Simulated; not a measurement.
## C (Fd-3m): Sb_C, q = −1

Wanted: the geometry of Sb_C at charge −1 in C (Fd-3m), and the states that it brings. We take a cell of 128 host atoms with 1 C taken out and 1 Sb put in.

Method: plane-wave PAW DFT, PBEsol; relaxation and single points of a defect supercell at fixed charge in a uniform background.

### Step 1. The starting structure

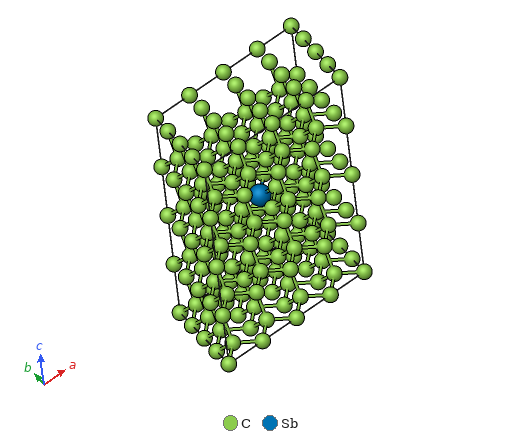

Start, viewed slightly off an axis; carbon green, antimony blue. Bonds to atoms that aren't drawn are left out. Some periodic images of atoms are drawn too.

The cell holds 128 atoms: 127 C and 1 Sb. Its edges and angles: a = 10.052 Å, b = 10.052 Å, c = 10.052 Å, α = 60.0°, β = 60.0°, γ = 60.0°. It derives from C (space group Fd-3m). Nearest the centre at fractional (0.500, 0.500, 0.500): Sb85 at 0.00 Å, C86 at 1.54 Å, C84 at 1.54 Å, C78 at 1.54 Å, C54 at 1.54 Å, C87 at 2.51 Å, C83 at 2.51 Å, C79 at 2.51 Å. The cell carries charge −1.

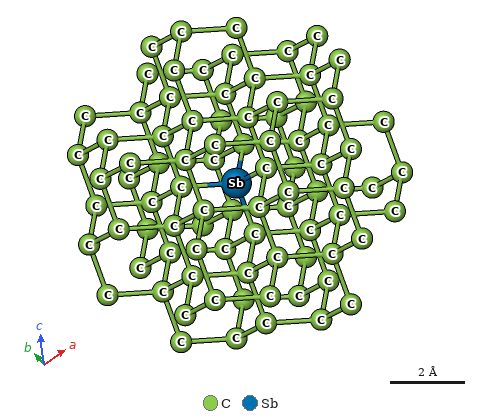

The atoms within 5 Å of the centre.

Screening for the image-charge correction: ε∞ = 5.87, ε0 = 5.87, from a response run on this crystal (DFPT, PBEsol) at that run's own cell.

The cell's shortest repeat is 10.1 Å.

The total moment is held at 2 μB.

### Step 2. Geometry, PBEsol

Random displacements of about 0.05 Å break the site symmetry at the start, so that the relaxation can reach a distorted minimum if there is one. Forces are taken at one point at (¼, ¼, ¼). The cell holds 1 electron more than the neutral one, with a uniform background that keeps it neutral on the whole. The moment is locked at 2 μB to get this spin state; other moments, where tried, are runs of their own.

File qm1_M2.relax/input.yaml:

```yaml
crystal:
  lattice:
    - [0.0, 1.77688093, 1.77688093]
    - [1.77688093, 0.0, 1.77688093]
    - [1.77688093, 1.77688093, 0.0]
  atoms:
    - { symbol: C, position: [0.0, 0.0, 0.0] }
    - { symbol: C, position: [0.25, 0.25, 0.25] }
  supercell: [4, 4, 4]
  defects: [{ substitution: { at: 84, symbol: Sb } }]
total_charge: -1
basis:
  ecutwfc: 420
  xc_grid: 2
hamiltonian:
  xc: pbesol
  pseudopotentials: { kind: paw, paw: { folder: soft_1 }, xc_functional: pbe }
kpoints:
  mp_grid: { grid: [1, 1, 1], shift: [0.25, 0.25, 0.25] }
magnetization:
  spin_polarized: true
  initial_magnetization: 2
  spin_locking: { lock_magnetization: hard }
scf:
  occupations: { method: fixed }
  max_iter: 60
output:
  forces: true
  charged_corrections: { epsilon: 5.87, static_epsilon: 5.87 }
relax:
  f_tol: 0.02
  max_steps: 80
  random_displacement: { amplitude: 0.05, seed: 3035 }
checkpoint:
  write: "../qm1_M2.relax.run"
  compress: false
  write_wavefunctions: true
  write_every: 100000
```

On the command line:

```
$ dft run input.yaml --threads 4 --pin off --max-ram 7536MiB --backend cpu --events-out ev --progress --plain --runs-dir out
```

Numbers of over 12 decimals in the logs are rounded to 6 here.

The program printed:

```text
[... repeated set-up lines and file paths are left out, and long positions are rounded to six places ...]
Engine: dft, x86_64-unknown-linux-gnu
Pseudopotentials: kind: paw
Pseudopotential: C, paw, valence charge 4, recommended cutoff 420 eV (normal), soft_1/C.paw
Pseudopotential: Sb, paw, valence charge 15, recommended cutoff 420 eV (normal), soft_1/Sb.paw
Functional definition: PBEsol
  exchange = pbesol_x
  correlation = pbesol_c
Crystal: 128 atoms, lattice volume = 718.100 Å³
Basis set: ecut = 420 eV, 14163 PW (Γ), exchange–correlation on 144×144×144 points (8 copies of the dense FFT grid, shifted against one another)
Bands: 391, of which v1, the nominal top of the filled ones, is band 262 counted from 1 (261 counted from 0)
Symmetry: 1 space group operations
k-points: 1
Non-local potential: C, projectors of the file, l = 0: 2, l = 1: 2, l = 2: 1
Non-local potential: Sb, projectors of the file, l = 0: 2, l = 1: 2, l = 2: 2, l = 3: 1
PAW form: soft (Blöchl's): semilocal exchange-correlation on the pseudo side does not see the compensation charge
PAW frozen core: C, regenerated for the run's functional, and the local potential with it (the file was generated under x = pbe(κ = 0.804, μ = 0.219515), c = pbe(β = 0.066725))
PAW frozen core: Sb, regenerated for the run's functional, and the local potential with it (the file was generated under x = pbe(κ = 0.804, μ = 0.219515), c = pbe(β = 0.066725))
PAW one-centre angular grid: C, 110 points (default); XC on 64 Gauss nodes
PAW one-centre angular grid: Sb, 590 points (default); XC on 64 Gauss nodes
Initial density: superposition of atomic densities (chi_scale 0.1, normalization cell, long waves kept (reshape's long-wave potential 0.25 eV rms))
Starting moments: Σ|m| = 2 μB on 128 of 128 sites
Initial wavefunctions: pseudopotential atomic-orbital guess
Functional: x = pbesol(κ = 0.804, μ = 0.123457), c = pbesol(β = 0.046)
SCF iter   1: F=—  HF=-37714.957660 eV  |F-HF|=—  |Δ(HF+E_count)|=         —  Δρ=7.32e-2 (↑7.28e-2 ↓7.32e-2)  dr2=1.16e2  dr2_m=3.39e-2  M=2.000 μB ∫|m|=2.000 μB  β_m=0.30  ethr=3.10e-3  ⟨swp⟩=6.0  Hψ=2658  notcnv=0  defer=244
preconditioner: auto → Resta (q_TF=auto, 2.589 Å⁻¹)  ε∞=4.3  [insulator: Δε(μ)=0.086 eV  Ē_g=17.241 eV  n_scr=180 (ndim 8)  ℏωp=31.4 eV  f_vac=0.000  ε∞_Penn≈4.3]
spin=Collinear: Resta preconditioning applied to the charge; magnetization (m = ρ↑ − ρ↓) channel mixes plain (no charge-response kernel on spin).
SCF iter   2: F=—  HF=-37693.985897 eV  |F-HF|=—  |Δ(HF+E_count)|=    2.10e1  Δρ=5.22e-2 (↑5.17e-2 ↓5.22e-2)  dr2=5.71e1  dr2_m=5.95e-3  M=2.000 μB ∫|m|=2.000 μB  β_m=0.65  ethr=3.10e-3  ⟨swp⟩=2.5  Hψ=1331  notcnv=0  defer=245
SCF iter   3: F=—  HF=-37672.391147 eV  |F-HF|=—  |Δ(HF+E_count)|=    2.16e1  Δρ=5.71e-3 (↑5.71e-3 ↓5.41e-3)  dr2=8.45e-1  dr2_m=6.72e-3  M=2.000 μB ∫|m|=2.012 μB  β_m=0.67  ethr=3.10e-3  ⟨swp⟩=3.0  Hψ=1092  notcnv=0  defer=251
SCF iter   4: F=—  HF=-37672.328670 eV  |F-HF|=—  |Δ(HF+E_count)|=   6.25e-2  Δρ=2.13e-3 (↑2.13e-3 ↓2.06e-3)  dr2=5.76e-2  dr2_m=8.11e-4  M=2.000 μB ∫|m|=2.015 μB  β_m=0.83  ethr=1.61e-4  ⟨swp⟩=3.5  Hψ=1036  notcnv=0  defer=254
SCF iter   5: F=—  HF=-37672.370129 eV  |F-HF|=—  |Δ(HF+E_count)|=   4.15e-2  Δρ=3.92e-4 (↑3.92e-4 ↓3.81e-4)  dr2=3.83e-3  dr2_m=9.46e-6  M=2.000 μB ∫|m|=2.016 μB  β_m=0.84  ethr=1.10e-5  ⟨swp⟩=3.0  Hψ=1064  notcnv=0  defer=254
SCF iter   6: F=—  HF=-37672.370245 eV  |F-HF|=—  |Δ(HF+E_count)|=   1.15e-4  Δρ=1.02e-4 (↑1.02e-4 ↓9.76e-5)  dr2=2.05e-4  dr2_m=2.26e-6  M=2.000 μB ∫|m|=2.016 μB  β_m=0.82  ethr=7.30e-7  ⟨swp⟩=3.0  Hψ=1079  notcnv=0  defer=254
SCF iter   7: F=—  HF=-37672.370264 eV  |F-HF|=—  |Δ(HF+E_count)|=   1.92e-5  Δρ=2.72e-5 (↑2.72e-5 ↓2.50e-5)  dr2=1.10e-5  dr2_m=2.19e-7  M=2.000 μB ∫|m|=2.016 μB  β_m=0.84  ethr=3.92e-8  ⟨swp⟩=3.0  Hψ=1394  notcnv=0  defer=254
SCF iter   8: F=-37672.370268 eV  HF=-37672.370269 eV  |F-HF|=7.78e-8  |Δ(HF+E_count)|=   4.66e-6  Δρ=6.57e-6 (↑6.57e-6 ↓5.64e-6)  dr2=7.31e-7  dr2_m=2.05e-8  M=2.000 μB ∫|m|=2.016 μB  ethr=1.91e-9  ⟨swp⟩=3.5  Hψ=1967  notcnv=0
SCF 1 converged in 8 iterations: F = -37672.370268 eV  dr2 = 7.31e-7
  greatest PAW one-centre occupation: 1.000 electrons in one spin orbital (limit 2), on the Sb atom at site 84 (counted from 0), in its partial waves of l = 2
relax step   1: F+E_penalty+E_count = -37672.37026848 eV  Δ(F+E_penalty+E_count) = +0.000e0 eV  max|allowed force component| = 2.176e1 eV/Å  Δτ_max = 0.0000 Å  (8 SCF iters, dr2 threshold 1.00e-5 eV, accepted)
[... the SCF cycles and remarks between the steps are left out from here to the last step ...]
relax step   2: F+E_penalty+E_count = -37690.56287311 eV  Δ(F+E_penalty+E_count) = -1.819e1 eV  max|allowed force component| = 6.866e0 eV/Å  Δτ_max = 0.1949 Å  (6 SCF iters, dr2 threshold 1.00e-4 eV, accepted)
relax step   3: F+E_penalty+E_count = -37695.58675858 eV  Δ(F+E_penalty+E_count) = -5.024e0 eV  max|allowed force component| = 7.050e-1 eV/Å  Δτ_max = 0.1500 Å  (6 SCF iters, dr2 threshold 1.00e-4 eV, accepted)
relax step   4: F+E_penalty+E_count = -37695.65748223 eV  Δ(F+E_penalty+E_count) = -7.072e-2 eV  max|allowed force component| = 1.508e0 eV/Å  Δτ_max = 0.0749 Å  (6 SCF iters, dr2 threshold 3.11e-5 eV, accepted)
relax step   5: F+E_penalty+E_count = -37695.71826073 eV  Δ(F+E_penalty+E_count) = -6.078e-2 eV  max|allowed force component| = 1.950e-1 eV/Å  Δτ_max = 0.0244 Å  (5 SCF iters, dr2 threshold 1.00e-4 eV, accepted)
relax step   6: F+E_penalty+E_count = -37695.56377451 eV  Δ(F+E_penalty+E_count) = +1.545e-1 eV  max|allowed force component| = 1.017e0 eV/Å  Δτ_max = 0.0977 Å  (7 SCF iters, dr2 threshold 2.38e-6 eV, rejected (line search))
relax step   7: F+E_penalty+E_count = -37695.72618568 eV  Δ(F+E_penalty+E_count) = -7.925e-3 eV  max|allowed force component| = 5.834e-2 eV/Å  Δτ_max = 0.0118 Å  (8 SCF iters, accepted)
relax step   8: F+E_penalty+E_count = -37695.72706680 eV  Δ(F+E_penalty+E_count) = -8.811e-4 eV  max|allowed force component| = 2.836e-2 eV/Å  Δτ_max = 0.0065 Å  (6 SCF iters, accepted)
relax step   9: F+E_penalty+E_count = -37695.72745930 eV  Δ(F+E_penalty+E_count) = -3.925e-4 eV  max|allowed force component| = 2.672e-2 eV/Å  Δτ_max = 0.0015 Å  (5 SCF iters, accepted)
relax step  10: F+E_penalty+E_count = -37695.72784688 eV  Δ(F+E_penalty+E_count) = -3.876e-4 eV  max|allowed force component| = 2.973e-2 eV/Å  Δτ_max = 0.0024 Å  (6 SCF iters, accepted)
relax step  11: F+E_penalty+E_count = -37695.72799355 eV  Δ(F+E_penalty+E_count) = -1.467e-4 eV  max|allowed force component| = 2.617e-2 eV/Å  Δτ_max = 0.0016 Å  (5 SCF iters, dr2 threshold 7.85e-7 eV, accepted)
relax step  12: F+E_penalty+E_count = -37695.72816610 eV  Δ(F+E_penalty+E_count) = -1.726e-4 eV  max|allowed force component| = 1.649e-2 eV/Å  Δτ_max = 0.0023 Å  (5 SCF iters, dr2 threshold 5.31e-7 eV, accepted)
relax step  13: F+E_penalty+E_count = -37695.72816611 eV  Δ(F+E_penalty+E_count) = -8.353e-9 eV  max|allowed force component| = 1.650e-2 eV/Å  Δτ_max = 0.0000 Å  (3 SCF iters, accepted)
SCF iter   1: F=—  HF=-37695.728998 eV  |F-HF|=—  |Δ(HF+E_count)|=         —  Δρ=1.52e-4 (↑1.52e-4 ↓8.18e-5)  dr2=3.77e-4  dr2_m=3.10e-5  M=2.000 μB ∫|m|=2.029 μB  β_m=0.30  ethr=7.47e-7  ⟨swp⟩=4.5  Hψ=1465  notcnv=0  defer=254
SCF iter   2: F=—  HF=-37695.728961 eV  |F-HF|=—  |Δ(HF+E_count)|=   3.70e-5  Δρ=1.04e-4 (↑1.04e-4 ↓5.59e-5)  dr2=1.39e-4  dr2_m=1.53e-5  M=2.000 μB ∫|m|=2.029 μB  β_m=0.56  ethr=7.20e-8  ⟨swp⟩=1.5  Hψ=800  notcnv=0  defer=242
SCF iter   3: F=—  HF=-37695.728944 eV  |F-HF|=—  |Δ(HF+E_count)|=   1.64e-5  Δρ=2.42e-5 (↑2.42e-5 ↓1.11e-5)  dr2=4.42e-6  dr2_m=1.06e-6  M=2.000 μB ∫|m|=2.029 μB  β_m=0.68  ethr=2.64e-8  ⟨swp⟩=2.0  Hψ=1064  notcnv=0  defer=242
SCF iter   4: F=—  HF=-37695.728249 eV  |F-HF|=—  |Δ(HF+E_count)|=   6.95e-4  Δρ=5.07e-6 (↑5.07e-6 ↓3.42e-6)  dr2=2.33e-7  dr2_m=4.46e-8  M=2.000 μB ∫|m|=2.029 μB  β_m=0.83  ethr=8.43e-10  ⟨swp⟩=2.0  Hψ=1063  notcnv=0  defer=242
iter 5 did not close the SCF: its close was put off for a magnetic moment that had not settled (scf_convergence_deferred on its scf_iter line)
SCF iter   5: F=-37695.728249 eV  HF=-37695.728249 eV  |F-HF|=4.60e-9  |Δ(HF+E_count)|=   8.31e-8  Δρ=8.49e-7 (↑8.49e-7 ↓8.32e-7)  dr2=1.60e-8  dr2_m=6.64e-10  M=2.000 μB ∫|m|=2.029 μB  β_m=0.88  ethr=1.91e-11  ⟨swp⟩=4.0  Hψ=1891  notcnv=0
SCF iter   6: F=-37695.728249 eV  HF=-37695.728249 eV  |F-HF|=6.69e-10  |Δ(HF+E_count)|=  8.88e-10  Δρ=2.41e-7 (↑2.41e-7 ↓2.28e-7)  dr2=1.35e-9  dr2_m=2.85e-11  M=2.000 μB ∫|m|=2.029 μB  ethr=3.05e-12  ⟨swp⟩=1.5  Hψ=1853  notcnv=0
SCF 14 converged in 6 iterations: F = -37695.728249 eV  dr2 = 1.35e-9
relax step  14: F+E_penalty+E_count = -37695.72824908 eV  Δ(F+E_penalty+E_count) = -8.297e-5 eV  max|allowed force component| = 1.290e-2 eV/Å  Δτ_max = 0.0019 Å  (6 SCF iters, accepted)
NSCF: frozen V_eff on 1 k-points
the band table was solved once a step of the walk had ended and its energy, with any forces and stress, was formed, with the checks that follow a solve (3564 applications of the Hamiltonian). They found nothing against the state; [...]
SCF converged after 6 iterations
Stability checked in part: among states of this total moment the steps that led to this state did not find it unstable. No probe was made; neither looks for a lower state of another moment (fixed_total_moment; see scf.lower_state_search)
Magnetization: 2.0000 μB (263.0000 up, 261.0000 down)
Absolute magnetization: 2.0313 μB (∫|ρ↑−ρ↓|, with the PAW one-centre terms)
Spin contamination: 0.0005 ħ² per cell (⟨S²⟩ above its minimum at these occupations)
Per-site moments (μB) at R_I (Å): [(0.00107081, 0.634167), (0.00152695, 0.634248), (0.00140454, 0.633573), [... 125 left out ...]
Free energy (F): -37695.728249 eV
Harris-Foulkes:  -37695.728249 eV  (|F-HF|=6.69e-10)
Internal energy: -37695.728249 eV  (E = F + TS)
E sigma→0 (E₀):  -37695.728249 eV
Fermi energy:    18.232991 (↑ 18.243234, ↓ 13.879826) eV
--- Per-component energies (eV) ---
  E_band       = 2363.658342
  E_kinetic    = 11713.786022
  E_local      = -8254.010321  (includes V_loc(G=0)·N_el)
  E_nonlocal   = 3330.572332
  E_hartree    = 2271.894457
  E_xc         = -6160.590468
  E_vxc        = -7603.926882  (∫ρ·V_xc dr)
  E_paw        = -16683.056594  (= ΣΔE_a)
  E_vpaw       = -1366.554480  (= ΣTr[D̂ρ^β])
  E_aug_tail   = 0.002731  (compensation charges beyond the density's cutoff)
  E_ewald      = -23917.338025
  E_core_change = 3.011617  (= ΣΔE_core)
  E_smearing   = -0.000000  (= −TS)
  E_closure    = -0.000000  (closes the sum)
  E_deformation_potential = -22.269332  (in the stress; not in F)
  Σ components = -37695.728249   (vs F -37695.728249, Δ=0.00e0)
--- Forces (eV/Å), atoms counted from 1 ---
  atom   1  C     -0.00183857    -0.00055125     0.00035758
  atom   2  C     -0.00123956    -0.00060685     0.00035314
  [... 50 atoms left out ...]
  atom  53  C      0.00368541     0.00402612    -0.00302540
  atom  54  C      0.00217064     0.00219492    -0.00022116
  atom  55  C      0.00184835    -0.00469820    -0.00280777
  [... 22 atoms left out ...]
  atom  78  C      0.00503909     0.00154759    -0.00547051
  [... 4 atoms left out ...]
  atom  83  C      0.00693194    -0.00330439    -0.00215915
  atom  84  C     -0.00168875    -0.00414348     0.00715182
  atom  85  Sb    -0.01290370    -0.00789456     0.00078623
  atom  86  C      0.00053349     0.00111838    -0.00330632
  [... 22 atoms left out ...]
  atom 109  C     -0.00042388    -0.00439698    -0.00240300
  [... 7 atoms left out ...]
  atom 117  C      0.00037192    -0.00415657     0.00065507
  [... 11 atoms left out ...]
  max |Σ_I F_I| component: 9.24e-6 eV/Å
--- Charged-cell corrections in eV (Makov–Payne, q = -1.000 e, ε = 5.870) ---
  F (periodic)     = -37695.728249  (uncorrected; the corrections below are reported, never added to it)
  E_corr1          = +0.395605  (monopole, q²α_M/2εL)
  F Makov-Payne    = -37695.332644  (F + E_corr1; no measured alignment; for a localised charge, not one spread in a band: unchecked)
  no potential alignment in this run, which stands beside a crystal: run the host's input off dft write-host-input, and read the two finished runs by dft place-levels (neither reads a slab, a wire or a sheet, whose cell leaves a vacuum)
--- Band table (eV) ---
  k-point 0 ↑: bands = ["-15.2068", "-15.2050", "-15.1879", "-15.0149", [... 383 left out ...] "24.7537", "24.8040", "24.8106", "24.8695"]
  k-point 0 ↓: bands = ["-15.1845", "-15.1775", "-15.1399", "-14.9880", [... 383 left out ...] "24.7975", "24.8368", "24.8397", "24.8957"]
--- Relaxed structure (14 steps of the walk, 13 accepted, 0 SCFs on fresh bases) ---
  F+E_penalty+E_count = -37695.72824908 eV   max|allowed force component| = 1.290e-2 eV/Å
  atoms:
    - { symbol: C, position: [0.000131, -0.000497, 0.000502] }
    - { symbol: C, position: [0.062784, 0.061869, 0.063147] }
    [... 50 atoms left out ...]
    - { symbol: C, position: [0.239224, 0.501467, 0.503211] }
    - { symbol: C, position: [0.267375, 0.577095, 0.579662] }
    - { symbol: C, position: [0.239407, 0.501199, 0.757732] }
    [... 22 atoms left out ...]
    - { symbol: C, position: [0.577779, 0.269570, 0.578042] }
    [... 4 atoms left out ...]
    - { symbol: C, position: [0.502920, 0.501350, 0.239656] }
    - { symbol: C, position: [0.579296, 0.576925, 0.267954] }
    - { symbol: Sb, position: [0.496053, 0.499227, 0.496671] }
    - { symbol: C, position: [0.574346, 0.573666, 0.574706] }
    [... 22 atoms left out ...]
    - { symbol: C, position: [0.756793, 0.238995, 0.502949] }
    [... 7 atoms left out ...]
    - { symbol: C, position: [0.755498, 0.500352, 0.501443] }
    [... 11 atoms left out ...]
```

The job ended after 13 min (4 threads of AMD EPYC 7571, shared host; peak memory 3.4 GiB).

Relaxation path:

```csv
step,energy less that of the first step (eV),largest force component (eV/Å)
1,0.0000,21.7603
2,-18.1926,6.8664
3,-23.2165,0.7050
4,-23.2872,1.5085
5,-23.3480,0.1950
6,-23.1935,1.0172
7,-23.3559,0.0583
8,-23.3568,0.0284
9,-23.3572,0.0267
10,-23.3576,0.0297
11,-23.3577,0.0262
12,-23.3579,0.0165
13,-23.3579,0.0165
14,-23.3580,0.0129
```

Relaxation step 6 was tried and not accepted.

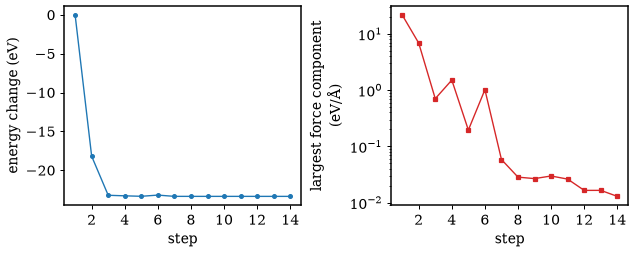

Energy and largest force along the relaxation.

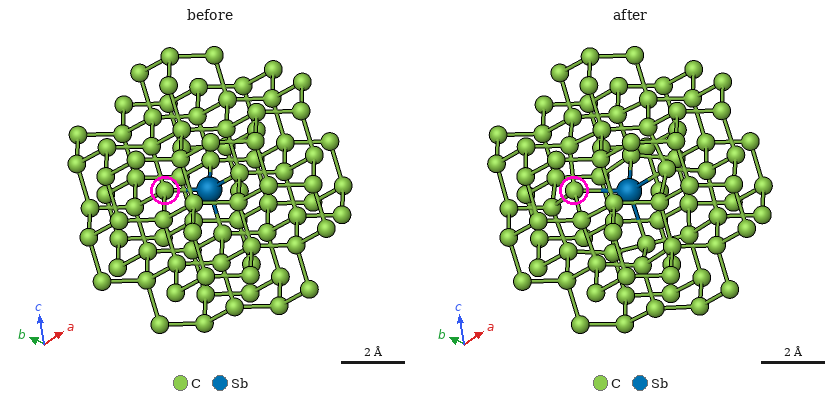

Before and after: the atoms that start within 5 Å of the centre. C54, which moves most, is ringed if it is among them.

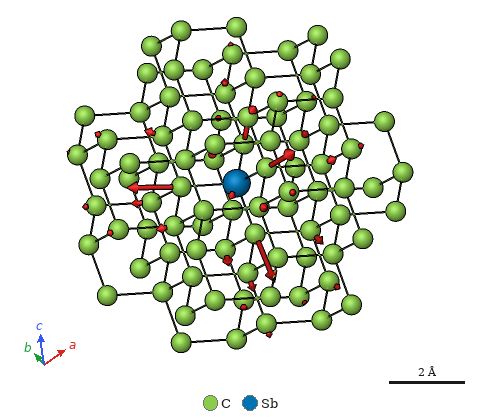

Displacements in the relaxation from the typed sites near the centre, exaggerated, the mean shift taken out; the longest in the cell stands for 0.37 Å.

The atoms that moved most (Å, from the sites as typed, ahead of the random displacement, the mean shift of all atoms taken out):

```csv
atom,dx,dy,dz,length
C54,0.227,-0.203,-0.213,0.371
C84,-0.213,-0.201,0.226,0.370
C78,-0.194,0.215,-0.193,0.348
C86,0.167,0.167,0.167,0.290
C61,0.068,-0.061,-0.033,0.097
C91,-0.033,-0.060,0.068,0.097
C55,0.065,-0.024,-0.063,0.093
C115,-0.063,-0.024,0.064,0.093
```

The largest force component ends at 0.0129 eV/Å, within the tolerance of 0.02 eV/Å. The energy fell by 23.36 eV, counted from the randomly displaced start.

Neighbours of Sb85 at the end:

```csv
atom,distance (Å)
C54,1.878
C84,1.879
C78,1.887
C86,1.894
C53,2.538
C83,2.539
C77,2.546
C61,2.586
C91,2.586
C55,2.602
C115,2.605
C93,2.618
C79,2.618
C109,2.619
C87,2.637
C117,2.638
```

[end of part 1 of 2]

[Logs are printed without paths, hosts, clocks, repeated set-up lines and the standing remarks that a program may print on its own settings, such as how far it seeks lower states.]

[Hosts, paths, dates, database ids (printed as entryN), source tags and the programs' standing remarks are cut or masked in the printed files.]

[A defect's name tells the site on which it was built; relaxed atoms can leave that site.]

[For some hosts the program warned that the k-mesh of the response run may be too coarse for force constants and the static dielectric constant; such warnings are not shown here.]
